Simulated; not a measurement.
# Relaxation around As on the Ge site in Ge₃N₄

As on the Ge site in Ge₃N₄, a crystal with space group P6₃/m: charge state −1, in a supercell of 56 atoms. The atoms were relaxed with PBEsol.

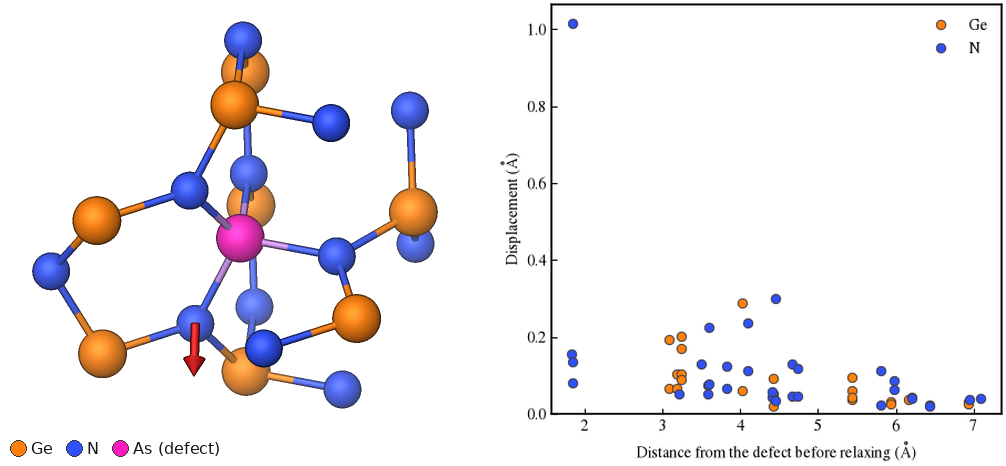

Left: the surroundings of the defect before relaxing, with arrows that show the displacements. Right: how far each other atom moves.

The nearest neighbours of the As atom are four N. Their distance from it grows from 1.84 to 2.06 Å on average. They don't all do so alike: afterwards they lie between 1.86 and 2.61 Å away. Most of their motion is sideways. The largest displacement of another atom is 1.01 Å; beyond 4.0 Å, half the shortest distance between a defect and its periodic image, no atom moves by more than 0.31 Å.

The run (relaxation of atoms, PBEsol, Ge23AsN32, 56 atoms, charge -1, k-mesh 1×1×1, cutoff 420 eV) took 99 s on 4 threads of Intel Xeon Platinum 8375C at 2.90GHz (Ice Lake), shared host.
